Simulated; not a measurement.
Single-point calculation of ZrS

System: ZrS (Fm-3m, 4 atoms in the cell).
Method: DFT PBE, scalar-relativistic, plane waves, PAW, no spin polarisation.

The structure derives from an entry of the Crystallography Open Database. It belongs to a series of runs on one base structure; here: bulk in the cell of the (0 0 1) plane.

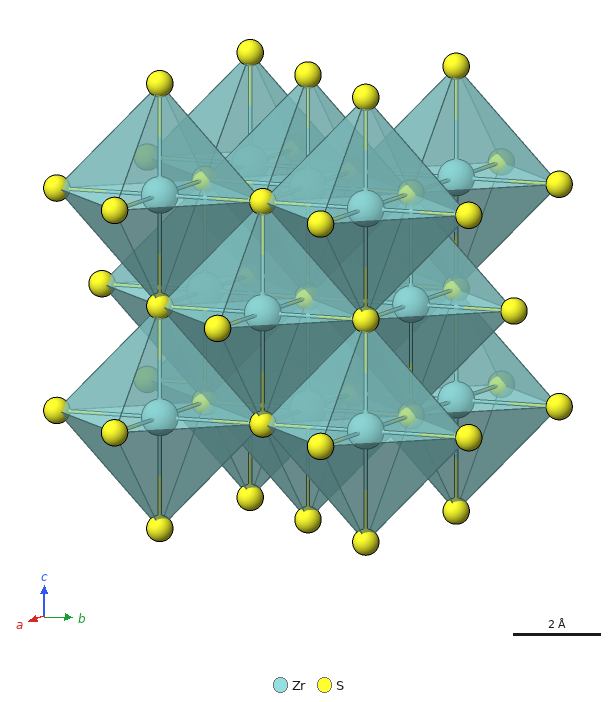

The structure as given in the input (polyhedral view of the cell 2 times as large as that of the calculation, set on its symmetry axes, seen slightly off an axis; polyhedra are completed across the faces of the cell). An atom can appear more than once, as a periodic image.

The input
```yaml
crystal:
  lattice:
    - [3.6971220908, 0.0, 0.0]
    - [0.0, 3.6971220908, 0.0]
    - [0.0, 0.0, 5.2285202026]
  atoms:
    - { symbol: Zr, position: [0.0, 0.0, 0.0] }
    - { symbol: Zr, position: [0.5, 0.5, 0.5] }
    - { symbol: S, position: [0.0, 0.0, 0.5] }
    - { symbol: S, position: [0.5, 0.5, 0.0] }
basis:
  ecutwfc: 420
kpoints:
  mp_grid: { grid: [10, 10, 8] }
hamiltonian:
  xc: pbe
scf:
  occupations: { method: gaussian, width: 0.1 }
output:
  forces: true
  stress: true
  eigenvalues: true
```

Command:
```bash
dft run input.yaml --threads 4 --pin off --max-ram 11264MiB --backend cpu --events-out ev --progress --plain --runs-dir out
```

Output
```
Engine: dft, x86_64-unknown-linux-gnu
Pseudopotentials: kind: paw
Pseudopotential: Zr, paw, valence charge 12, recommended cutoff 420 eV (normal), Zr.paw
Pseudopotential: S, paw, valence charge 6, recommended cutoff 420 eV (normal), S.paw
Functional definition: PBE
  parameter kappa = 0.804
  parameter beta = 0.06672455060314922
  exchange = pbe_x(kappa = kappa, mu = beta*pi^2/3)
  correlation = pbe_c(beta = beta)
Crystal: 4 atoms, lattice volume = 71.467 Å³
Basis set: ecut = 420 eV, 1417 PW (Γ), exchange–correlation on 50×50×72 points (8 copies of the dense FFT grid, shifted against one another)
Bands: 22, of which v1, the nominal top of the filled ones, is band 18 counted from 1 (17 counted from 0)
Symmetry: 32 space group operations
Space group: Fm-3m (ITA 225), of the structure as read, at distance tolerance 4.1e-5 Å
k-points: 105 of 800
Non-local potential: Zr, projectors of the file, l = 0: 3, l = 1: 2, l = 2: 2, l = 3: 2
Non-local potential: S, projectors of the file, l = 0: 2, l = 1: 2, l = 2: 2
PAW form: soft (Blöchl's): semilocal exchange-correlation on the pseudo side does not see the compensation charge
PAW one-centre angular grid: Zr, 590 points (default); XC on 64 Gauss nodes
PAW one-centre angular grid: S, 110 points (default); XC on 64 Gauss nodes
Initial density: superposition of atomic densities (neutral atoms: chi_scale 0, normalization atom), corrected by the library's trained network
Initial wavefunctions: pseudopotential atomic-orbital guess
Functional: x = pbe(κ = 0.804, μ = 0.2195149727645171), c = pbe(β = 0.06672455060314922)
SCF iter   1: F=—  HF=-10177.382217 eV  |F-HF|=—  |Δ(HF+E_count)|=         —  Δρ=1.74e-3  dr2=1.78e-3  ethr=1.77e-3  ⟨swp⟩=5.2  Hψ=22159  notcnv=0
automatic band count: the SCF goes on with 26 bands, as 22 were too few: the levels above may hold too much charge
preconditioner: auto → Kerker (q_TF=auto, 2.434 Å⁻¹)  [metal: Δε(μ)=0.003 eV  Ē_g=8.710 eV  σ=0.100 eV  W_gap=0.02  n_scr=20 (ndim 8)  ℏωp=19.6 eV  f_vac=0.000  D(μ)=2.80/eV (n_scr^D=20)]
SCF iter   2: F=—  HF=-10177.378942 eV  |F-HF|=—  |Δ(HF+E_count)|=   3.27e-3  Δρ=1.02e-3  dr2=6.73e-4  ethr=4.94e-6  ⟨swp⟩=2.0  Hψ=5003  notcnv=0
SCF iter   3: F=—  HF=-10177.379097 eV  |F-HF|=—  |Δ(HF+E_count)|=   1.55e-4  Δρ=1.27e-4  dr2=1.11e-5  ethr=1.87e-6  ⟨swp⟩=3.0  Hψ=4562  notcnv=0
SCF iter   4: F=—  HF=-10177.379177 eV  |F-HF|=—  |Δ(HF+E_count)|=   7.97e-5  Δρ=3.66e-5  dr2=9.15e-7  ethr=3.09e-8  ⟨swp⟩=2.3  Hψ=3521  notcnv=0
iter 5 did not close the SCF: its close was put off for the readings that it lacked (scf_convergence_deferred on its scf_iter line)
SCF iter   5: F=-10177.379177 eV  HF=-10177.379177 eV  |F-HF|=2.27e-8  |Δ(HF+E_count)|=   2.01e-7  Δρ=9.32e-6  dr2=4.27e-8  ethr=2.54e-9  ⟨swp⟩=2.0  Hψ=4277  notcnv=0
SCF iter   6: F=-10177.379177 eV  HF=-10177.379177 eV  |F-HF|=1.00e-9  |Δ(HF+E_count)|=   2.52e-8  Δρ=1.38e-6  dr2=7.87e-10  ethr=1.19e-10  ⟨swp⟩=4.8  Hψ=9749  notcnv=0
SCF 1 converged in 6 iterations: F = -10177.379177 eV  dr2 = 7.87e-10
  greatest PAW one-centre occupation: 0.996 electrons in one spin orbital (limit 2), on the Zr atom at site 1 (counted from 0), in its partial waves of l = 0
```

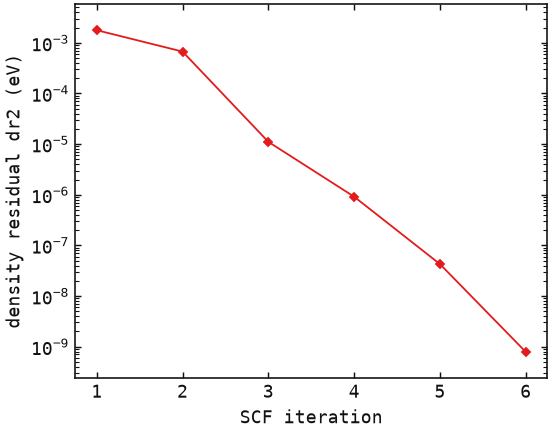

Convergence of the self-consistent field: density residual dr2 against the SCF iteration. The residual falls at every step.

```
SCF converged after 6 iterations
Free energy (F): -10177.379177 eV
Harris-Foulkes:  -10177.379177 eV  (|F-HF|=1.00e-9)
Internal energy: -10177.365165 eV  (E = F + TS)
E sigma→0 (E₀):  -10177.372171 eV
Entropy (-TS):   -0.014012 eV (-3.503 meV/atom)
Fermi energy:    14.858031 eV
--- Per-component energies (eV) ---
  E_band       = -138.233428
  E_kinetic    = 889.995953
  E_local      = -1383.698264  (includes V_loc(G=0)·N_el)
  E_nonlocal   = 215.474114
  E_hartree    = 436.980783
  E_xc         = -522.256794
  E_vxc        = -563.410426  (∫ρ·V_xc dr)
  E_paw        = -7108.834761  (= ΣΔE_a)
  E_vpaw       = -170.556433  (= ΣTr[D̂ρ^β])
  E_aug_tail   = 0.000054  (compensation charges beyond the density's cutoff)
  E_ewald      = -2705.026250
  E_smearing   = -0.014012  (= −TS)
  E_closure    = 0.000000  (closes the sum)
  Σ components = -10177.379177   (vs F -10177.379177, Δ=0.00e0)
--- Forces (eV/Å), atoms counted from 1 ---
  atom   1  Zr     0.00000000     0.00000000     0.00000000
  atom   2  Zr    -0.00000000     0.00000000     0.00000000
  atom   3  S      0.00000000     0.00000000     0.00000000
  atom   4  S      0.00000000     0.00000000     0.00000000
  max |Σ_I F_I| component: 2.37e-30 eV/Å
--- Stress (GPa, compression-positive) ---
        0.173753      -0.000000       0.000000
       -0.000000       0.173753       0.000000
        0.000000       0.000000      -0.526416
  P = ⅓ Tr σ = -0.0596 GPa (-0.596 kbar)
--- Band table (eV; the first three rows and the last of 105) ---
  k-point 0: bands = ["-35.1684", "-35.1323", "-13.4161", "-13.2489", "-13.2489", "-13.1369", "-13.1369", "-13.1346", "-1.1089", "-0.2560", "8.5221", "10.3154", "10.3154", "11.2561", "11.2561", "11.2583", "11.3330", "13.4378", "13.4397", "13.4397", "14.1193", "14.1217", "15.3170", "16.7716", "17.2028", "17.2028"]
  k-point 1: bands = ["-35.1670", "-35.1337", "-13.4082", "-13.2447", "-13.2447", "-13.1484", "-13.1411", "-13.1411", "-1.0422", "-0.2442", "8.3927", "10.3100", "10.3100", "10.6574", "11.1136", "11.1136", "11.3922", "13.3224", "13.7196", "13.7196", "14.1584", "14.6593", "15.2630", "17.1093", "17.1964", "17.1964"]
  k-point 2: bands = ["-35.1631", "-35.1376", "-13.3846", "-13.2326", "-13.2326", "-13.1862", "-13.1533", "-13.1533", "-0.8618", "-0.2309", "8.1332", "9.6226", "10.3053", "10.3053", "10.8348", "10.8348", "11.5666", "13.0190", "14.2718", "14.3935", "14.3935", "15.1138", "15.4139", "17.1013", "17.1013", "17.5777"]
  k-point 104: bands = ["-35.1322", "-35.1322", "-13.3341", "-13.3341", "-13.3341", "-13.3341", "-13.2640", "-13.2640", "0.0548", "0.0548", "8.6473", "8.6473", "8.8577", "8.8577", "8.8577", "8.8577", "14.8398", "14.8398", "14.8398", "14.8398", "16.6194", "16.6194", "17.2024", "17.2024", "17.2150", "17.2150"]
```

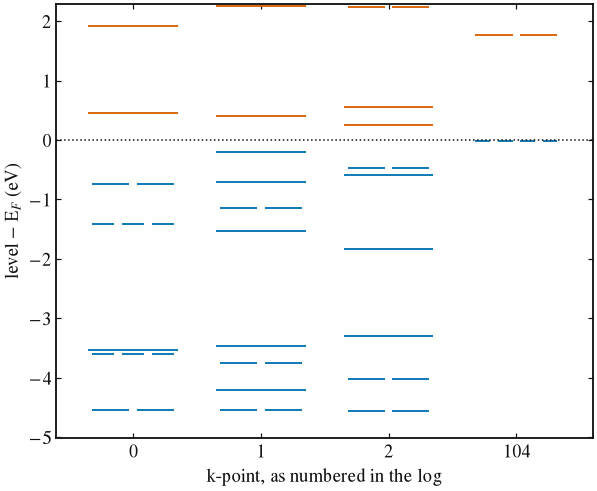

Kohn–Sham levels near the Fermi level (dotted) at the few k-points that the log prints; levels within 0.02 eV of each other stand side by side. The system is metallic on the full mesh.

Summary

| quantity | value |
| --- | --- |
| outcome | converged |
| space group (tolerance 0.01 Å) | Fm-3m (225) |
| electrons treated | 36 |
| free energy | −10177.3792 eV |
| Fermi energy | 14.858 eV |
| gap on the k-point mesh | none (metallic) |
| pressure | −0.06 GPa |
| largest force (length of the vector) | under 0.001 eV/Å |
| hardware | 4 threads of Intel Xeon (Granite Rapids), 32 GiB of memory available, shared host |
| wall time | 1.5 s (CPU time 5.3 s) |
| peak memory | 0.52 GiB |
